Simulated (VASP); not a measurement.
# VSe2 with PBEsol + U: from relaxation to properties, part 7 of 15

What structure does VSe2 take at this level, and what are its properties? The start is a computed cell from the Materials Project.

VASP 6.6.1, plane waves and PAW; the level of theory is named at each step.

Still holding for the runs below: The magnetic order comes from the search above, where another run lay slightly lower; longer or canted patterns were not tried. The cell is doubled for it, so bands and modes from the zone boundary of the chemical cell fold onto Γ and the labels are those of the larger cell.

So far, largest spin moment in the PAW sphere (μB): step 2 (magnetic order: ferromagnetic) 1.42; step 3 (magnetic order: antiferromagnetic, q = (0, 0, 1/2)) 1.42; step 4 (magnetic order: antiferromagnetic, q = (1/2, 1/2, 1/2)) 1.42; step 5 (magnetic order: antiferromagnetic, q = (1/2, 1/2, 0)) 1.43; step 7 (full relaxation (PBEsol + U)) 1.46.

## 9. Density, ELF and potential (PBEsol + U)

Level of this step: PBEsol, DFT+U (V d 5 eV), spin-polarised from an antiferromagnetic start; plane waves and PAW (V_sv, Se) (VASP).

A single point on the relaxed cell gives a clean self-consistent state, with density, ELF and potential written out.

Input file INCAR:

```
SYSTEM = VSe2
PREC = Accurate
ENCUT = 400
EDIFF = 1E-06
NELM = 100
ISMEAR = 0
SIGMA = 0.05
LREAL = .FALSE.
ALGO = Normal
GGA = PS
NBANDS = 34
ISPIN = 2
MAGMOM = 1.42 -1.42 0.06 -0.06 -0.06 0.06
LDAU = .TRUE.
LDAUTYPE = 2
LDAUL = 2 -1
LDAUU = 5 0
LDAUJ = 0 0
LDAUPRINT = 1
LASPH = .TRUE.
LMAXMIX = 4
LORBIT = 11
LWAVE = .FALSE.
LCHARG = .TRUE.
ISIF = 2
LELF = .TRUE.
LVHAR = .TRUE.
```

Input file POSCAR:

```
VSe2
1.0
    6.9527219935     -0.0716169525      0.0353403117
    1.7071694482      2.9569042215      0.0000000000
    3.5080823158     -0.0541227883      6.1908409255
V Se
2 4
Direct
    0.0000000000      0.0000000000      0.0000000000
    0.5000000000      0.0000000000      0.0000000000
    0.7951114579      0.3302464100      0.7492842642
    0.2951114579      0.3302464100      0.7492842642
    0.7048885421      0.6697535900      0.2507157358
    0.2048885421      0.6697535900      0.2507157358
```

Input file KPOINTS:

```
Automatic mesh
0
Gamma
9 9 9
0 0 0
```

PAW data sets: V_sv and Se (PBE family, release 64).

Run with:

```console
> mpirun -np 8 vasp_std
```

The program printed:

```text
[banner, memory and clock lines left out]
running    8 mpi-ranks, on    1 nodes
 distrk:  each k-point on    8 cores,    1 groups
 distr:  one band on    1 cores,    8 groups

 POSCAR found type information on POSCAR V Se
 POSCAR found :  2 types and       6 ions
 [... a notice as in an earlier step ...]

 [... a notice as in an earlier step ...]

 LDA part: xc-table for (Slater+PW92), standard interpolation
|                                                                             |
|           W    W    AA    RRRRR   N    N  II  N    N   GGGG   !!!           |
|           W    W   A  A   R    R  NN   N  II  NN   N  G    G  !!!           |
|           W    W  A    A  R    R  N N  N  II  N N  N  G       !!!           |
|           W WW W  AAAAAA  RRRRR   N  N N  II  N  N N  G  GGG   !            |
|           WW  WW  A    A  R   R   N   NN  II  N   NN  G    G                |
|           W    W  A    A  R    R  N    N  II  N    N   GGGG   !!!           |
|                                                                             |
|     The number of bands has been changed from the values supplied in        |
|     The orbitals not found in the WAVECAR file will be initialized with     |
|     random numbers, which is usually adequate. For correlated               |
|     calculations, however, you should redo the groundstate calculation.     |
|     I found NBANDS = 34. Now, NBANDS = 40.                                  |
|                                                                             |

 POSCAR, INCAR and KPOINTS ok, starting setup
 FFT: planning ... GRIDC
 FFT: planning ... GRID_SOFT
 FFT: planning ... GRID
 WAVECAR not read
 entering main loop
       N       E                     dE             d eps       ncg     rms          rms(c)
DAV:   1     0.421389334753E+03    0.42139E+03   -0.21442E+04 36808   0.979E+02
DAV:   2    -0.699718534408E+01   -0.42839E+03   -0.40391E+03 36368   0.305E+02
DAV:   3    -0.365002542556E+02   -0.29503E+02   -0.28931E+02 40120   0.784E+01
DAV:   4    -0.370023797223E+02   -0.50213E+00   -0.50158E+00 38080   0.105E+01
DAV:   5    -0.370066522589E+02   -0.42725E-02   -0.42720E-02 40592   0.107E+00    0.281E+01
DAV:   6    -0.411013931185E+02   -0.40947E+01   -0.47331E+01 35968   0.546E+01    0.392E+01
DAV:   7    -0.302688326028E+02    0.10833E+02   -0.67801E+01 36664   0.598E+01    0.122E+01
DAV:   8    -0.293333788344E+02    0.93545E+00   -0.65298E+00 38152   0.113E+01    0.539E+00
DAV:   9    -0.296554996367E+02   -0.32212E+00   -0.25885E+00 39320   0.528E+00    0.339E+00
DAV:  10    -0.298824388505E+02   -0.22694E+00   -0.36749E-01 36776   0.314E+00    0.224E+00
DAV:  11    -0.300148289920E+02   -0.13239E+00   -0.10527E-01 36144   0.224E+00    0.988E-01
DAV:  12    -0.300554168452E+02   -0.40588E-01   -0.32802E-02 40352   0.103E+00    0.638E-01
DAV:  13    -0.300722136575E+02   -0.16797E-01   -0.13902E-02 38680   0.743E-01    0.395E-01
DAV:  14    -0.300798026829E+02   -0.75890E-02   -0.14579E-02 38808   0.656E-01    0.292E-01
DAV:  15    -0.300812295789E+02   -0.14269E-02   -0.16803E-03 35408   0.293E-01    0.125E-01
DAV:  16    -0.300822436514E+02   -0.10141E-02   -0.19636E-03 40000   0.294E-01    0.124E-01
DAV:  17    -0.300828377469E+02   -0.59410E-03   -0.53979E-04 37032   0.175E-01    0.925E-02
DAV:  18    -0.300830695739E+02   -0.23183E-03   -0.26750E-04 38904   0.869E-02    0.778E-02
DAV:  19    -0.300836191497E+02   -0.54958E-03   -0.13198E-03 39792   0.209E-01    0.582E-02
DAV:  20    -0.300841518242E+02   -0.53267E-03   -0.21541E-03 38856   0.246E-01    0.486E-02
DAV:  21    -0.300845457781E+02   -0.39395E-03   -0.18632E-03 38480   0.234E-01    0.428E-02
DAV:  22    -0.300847532515E+02   -0.20747E-03   -0.14020E-03 38808   0.203E-01    0.381E-02
DAV:  23    -0.300848296966E+02   -0.76445E-04   -0.15293E-04 39392   0.631E-02    0.229E-02
DAV:  24    -0.300848678602E+02   -0.38164E-04   -0.13591E-04 41040   0.701E-02    0.127E-02
DAV:  25    -0.300848858163E+02   -0.17956E-04   -0.13443E-04 41400   0.657E-02    0.700E-03
DAV:  26    -0.300848915610E+02   -0.57447E-05   -0.33698E-05 41808   0.309E-02    0.428E-03
DAV:  27    -0.300848932041E+02   -0.16431E-05   -0.64746E-06 32776   0.150E-02    0.222E-03
DAV:  28    -0.300848935605E+02   -0.35641E-06   -0.33014E-06 28224   0.107E-02
   1 F= -.30084894E+02 E0= -.30084200E+02  d E =-.138614E-02  mag=     0.0000
```

It took 4.1 min on 8 MPI ranks of Intel Xeon 6975P-C (Granite Rapids), shared host; peak memory 2.8 GiB.

Parts of OUTCAR (step 9):

```text
   k-points           NKPTS =    205   k-points in BZ     NKDIM =    205   number of bands    NBANDS=     40

   ENCUT  =  400.0 eV  29.40 Ry    5.42 a.u.  11.34  5.57 11.60*2*pi/ulx,y,z

   NELECT =      50.0000    total number of electrons

atom =   1  type =  1  l = 2

 onsite density matrix

spin component  1

  0.3594 -0.0702  0.1940 -0.0050 -0.0761
 -0.0702  0.3698 -0.0650 -0.0352 -0.0860
  0.1940 -0.0650  0.7435  0.1127 -0.1120
 -0.0050 -0.0352  0.1127  0.4104 -0.0702
 -0.0761 -0.0860 -0.1120 -0.0702  0.2715

spin component  2

  0.1287 -0.0004 -0.0122 -0.0958 -0.0013
 -0.0004  0.2189 -0.0019  0.0173 -0.0962
 -0.0122 -0.0019  0.0455  0.0034  0.0070
 -0.0958  0.0173  0.0034  0.1989 -0.0004
 -0.0013 -0.0962  0.0070 -0.0004  0.1272

 occupancies and eigenvectors

  o =  0.0405  v =  0.0000  0.0000  0.0000  0.0000  0.0000 -0.3284  0.1103 -0.8986 -0.1911  0.1896      0.0000  0.0000  0.0000  0.0000  0.0000  0.0000  0.0000  0.0000  0.0000  0.0000
  o =  0.0635  v =  0.0000  0.0000  0.0000  0.0000  0.0000  0.6145 -0.2770 -0.4354  0.4797 -0.3548      0.0000  0.0000  0.0000  0.0000  0.0000  0.0000  0.0000  0.0000  0.0000  0.0000
  o =  0.0685  v =  0.0000  0.0000  0.0000  0.0000  0.0000  0.4285  0.4462 -0.0000  0.2576  0.7422      0.0000  0.0000  0.0000  0.0000  0.0000  0.0000  0.0000  0.0000  0.0000  0.0000
  o =  0.1480  v = -0.4233 -0.4608  0.0000 -0.2661 -0.7332  0.0000  0.0000  0.0000  0.0000  0.0000      0.0000  0.0000  0.0000  0.0000  0.0000  0.0000  0.0000  0.0000  0.0000  0.0000
  o =  0.2599  v =  0.0000  0.0000  0.0000  0.0000  0.0000  0.5143  0.4014 -0.0535 -0.6952 -0.2969      0.0000  0.0000  0.0000  0.0000  0.0000  0.0000  0.0000  0.0000  0.0000  0.0000
  o =  0.2862  v =  0.7354 -0.1111 -0.4792  0.1924 -0.4246  0.0000  0.0000  0.0000  0.0000  0.0000      0.0000  0.0000  0.0000  0.0000  0.0000  0.0000  0.0000  0.0000  0.0000  0.0000
  o =  0.2868  v =  0.0000  0.0000  0.0000  0.0000  0.0000 -0.2576  0.7422 -0.0000  0.4285 -0.4462      0.0000  0.0000  0.0000  0.0000  0.0000  0.0000  0.0000  0.0000  0.0000  0.0000
  o =  0.3987  v = -0.2812 -0.4676 -0.1418  0.8098  0.1624  0.0000  0.0000  0.0000  0.0000  0.0000      0.0000  0.0000  0.0000  0.0000  0.0000  0.0000  0.0000  0.0000  0.0000  0.0000
  o =  0.4290  v =  0.2661 -0.7332 -0.0000 -0.4233  0.4608  0.0000  0.0000  0.0000  0.0000  0.0000      0.0000  0.0000  0.0000  0.0000  0.0000  0.0000  0.0000  0.0000  0.0000  0.0000
  o =  0.8927  v = -0.3608  0.1380 -0.8662 -0.2390  0.2083  0.0000  0.0000  0.0000  0.0000  0.0000      0.0000  0.0000  0.0000  0.0000  0.0000  0.0000  0.0000  0.0000  0.0000  0.0000

atom =   2  type =  1  l = 2

 onsite density matrix

spin component  1

spin component  2

 occupancies and eigenvectors

  o =  0.0405  v = -0.3284  0.1103 -0.8986 -0.1911  0.1896  0.0000  0.0000  0.0000  0.0000  0.0000      0.0000  0.0000  0.0000  0.0000  0.0000  0.0000  0.0000  0.0000  0.0000  0.0000
  o =  0.0635  v =  0.6145 -0.2770 -0.4354  0.4797 -0.3548  0.0000  0.0000  0.0000  0.0000  0.0000      0.0000  0.0000  0.0000  0.0000  0.0000  0.0000  0.0000  0.0000  0.0000  0.0000
  o =  0.0685  v =  0.4285  0.4462 -0.0000  0.2576  0.7422  0.0000  0.0000  0.0000  0.0000  0.0000      0.0000  0.0000  0.0000  0.0000  0.0000  0.0000  0.0000  0.0000  0.0000  0.0000
  o =  0.1480  v =  0.0000  0.0000  0.0000  0.0000  0.0000 -0.4233 -0.4608  0.0000 -0.2661 -0.7332      0.0000  0.0000  0.0000  0.0000  0.0000  0.0000  0.0000  0.0000  0.0000  0.0000
  o =  0.2599  v =  0.5143  0.4014 -0.0535 -0.6952 -0.2969  0.0000  0.0000  0.0000  0.0000  0.0000      0.0000  0.0000  0.0000  0.0000  0.0000  0.0000  0.0000  0.0000  0.0000  0.0000
  o =  0.2862  v =  0.0000  0.0000  0.0000  0.0000  0.0000  0.7354 -0.1111 -0.4792  0.1924 -0.4246      0.0000  0.0000  0.0000  0.0000  0.0000  0.0000  0.0000  0.0000  0.0000  0.0000
  o =  0.2868  v = -0.2576  0.7422 -0.0000  0.4285 -0.4462  0.0000  0.0000  0.0000  0.0000  0.0000      0.0000  0.0000  0.0000  0.0000  0.0000  0.0000  0.0000  0.0000  0.0000  0.0000
  o =  0.3987  v =  0.0000  0.0000  0.0000  0.0000  0.0000 -0.2812 -0.4676 -0.1418  0.8098  0.1624      0.0000  0.0000  0.0000  0.0000  0.0000  0.0000  0.0000  0.0000  0.0000  0.0000
  o =  0.4290  v =  0.0000  0.0000  0.0000  0.0000  0.0000  0.2661 -0.7332 -0.0000 -0.4233  0.4608      0.0000  0.0000  0.0000  0.0000  0.0000  0.0000  0.0000  0.0000  0.0000  0.0000
  o =  0.8927  v =  0.0000  0.0000  0.0000  0.0000  0.0000 -0.3608  0.1380 -0.8662 -0.2390  0.2083      0.0000  0.0000  0.0000  0.0000  0.0000  0.0000  0.0000  0.0000  0.0000  0.0000

 E-fermi :   4.6065

 spin component 1
 k-point     1 :       0.0000    0.0000    0.0000
  band No.  band energies     occupation
    ...
     20       2.9535      1.00000
     21       3.1904      1.00000
     22       3.8398      1.00000
     23       3.9802      1.00000
     24       4.5543      0.93015
     25       5.2018      0.00000
     26       5.2574      0.00000
     27       5.4404      0.00000
     28       5.9427      0.00000
     29       6.3092      0.00000
    ...

 k-point     2 :       0.1111    0.0000    0.0000
  band No.  band energies     occupation
    ...
     20       2.8231      1.00000
     21       3.0815      1.00000
     22       3.8209      1.00000
     23       4.0124      1.00000
     24       4.5057      0.99781
     25       4.9801      0.00000
     26       5.0022      0.00000
     27       5.5796      0.00000
     28       5.9882      0.00000
     29       6.3843      0.00000
    ...

  Total        0.0491229      0.0318947     -0.0065948     -0.0149201     -0.0005569      0.0014658
  in kB        0.6165019      0.4002849     -0.0827662     -0.1872495     -0.0069890      0.0183955
  external PRESSURE =       0.3113402 kB  Pullay stress =       0.0000000 kB

 POSITION                                       TOTAL-FORCE (eV/Angst)
 -----------------------------------------------------------------------------------
      0.00000      0.00000      0.00000        -0.000000     -0.000000      0.000000
      3.47636     -0.03581      0.01767         0.000000     -0.000000      0.000000
      8.72053      0.87901      4.66680         0.007095     -0.004096     -0.002871
      5.24417      0.91482      4.64913         0.007095     -0.004096     -0.002871
      6.92381      1.91635      1.57705        -0.007095      0.004096      0.002871
      3.44745      1.95215      1.55938        -0.007095      0.004096      0.002871
 -----------------------------------------------------------------------------------
    total drift:                                0.000000      0.000000      0.000000

  FREE ENERGIE OF THE ION-ELECTRON SYSTEM (eV)
  ---------------------------------------------------
  free  energy   TOTEN  =       -30.0848935605 eV

  energy  without entropy=      -30.0835074185  energy(sigma->0) =      -30.08420049

[... 5 parts as in an earlier step ...]

[... 11 further parts left out ...]
```

With spin, VASP writes an ELF for each channel.

Numbers from this step:

```yaml
scf_cycles: 28
bands: 40
free_energy_toten: -30.08 eV
pressure: 0.03113 GPa
```

Valence electrons inside each PAW sphere by angular momentum. Sphere charges, by row:

```csv
atom,s (e),p (e),d (e),tot (e)
V1,2.251,6.217,2.85,11.32
V2,2.251,6.217,2.85,11.32
Se3,1.479,2.332,0.039,3.85
Se4,1.479,2.332,0.039,3.85
Se5,1.479,2.332,0.039,3.85
Se6,1.479,2.332,0.039,3.85
```

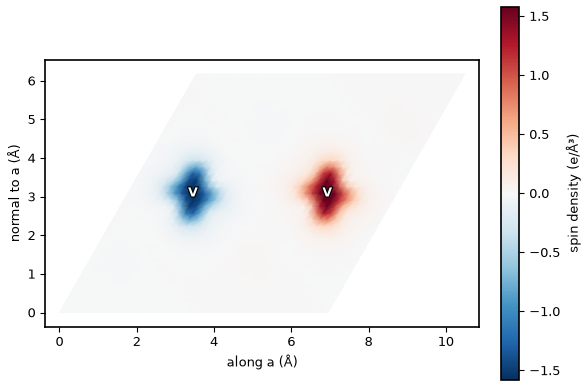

Spin density in the ac plane at fractional y = 0.000, with atoms of V within 0.2 Å of it. The map starts off the cell's origin, so that atoms lie inside it.

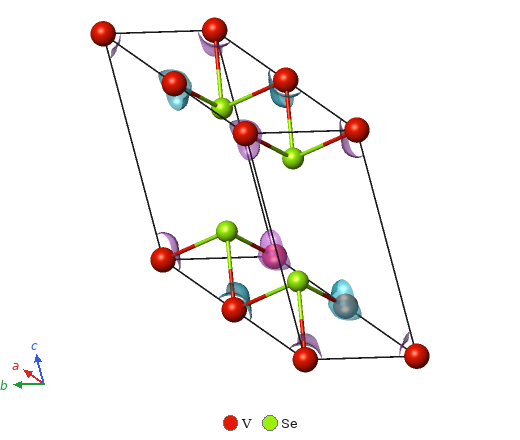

Surfaces of spin density = ±0.31 e/Å³, which hold about 50 % of the integral of its size. The two colours are the two signs. Bonds to atoms that aren't drawn are left out.

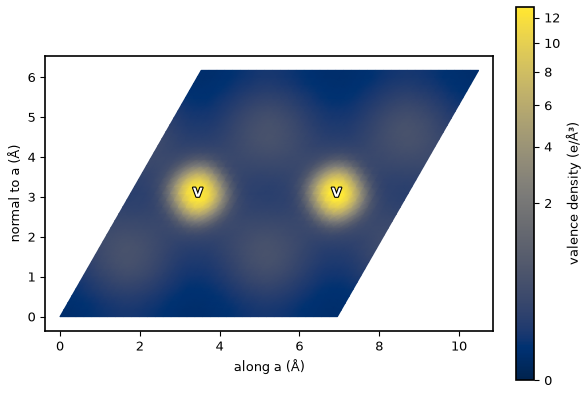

Valence density in the ac plane at fractional y = 0.000, with atoms of V within 0.2 Å of it. It is the smooth field of the valence electrons, not physical close to the nuclei. The map starts off the cell's origin, so that atoms lie inside it. The colour scale is stretched toward low values.

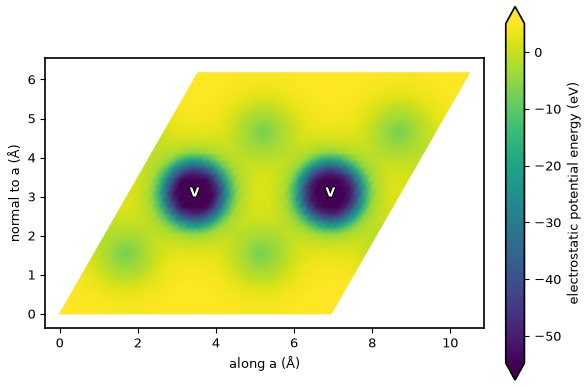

Electrostatic potential energy in the ac plane at fractional y = 0.000, with atoms of V within 0.2 Å of it. With pseudopotentials it is smooth inside the atoms' cores, unlike the true potential. The map starts off the cell's origin, so that atoms lie inside it.

In this run the pressure is 0.03 GPa, small enough to go on.

(Part 7 of 15 ends here.)

[Lines on the potential files, build, host, timing and source positions are cut from VASP's logs without a mark.]

[Logs are printed without paths, hosts, clocks, repeated set-up lines and the standing remarks that a program may print on its own settings, such as how far it seeks lower states.]

[Hosts, paths, dates, database ids (printed as entryN), source tags and the programs' standing remarks are cut or masked in the printed files.]

[A measured line is paired with the nearest computed mode of its activity, which favours agreement.]

[In band tables of VASP the shares of atoms and orbitals are scaled to a sum of 1 inside the atoms' spheres.]
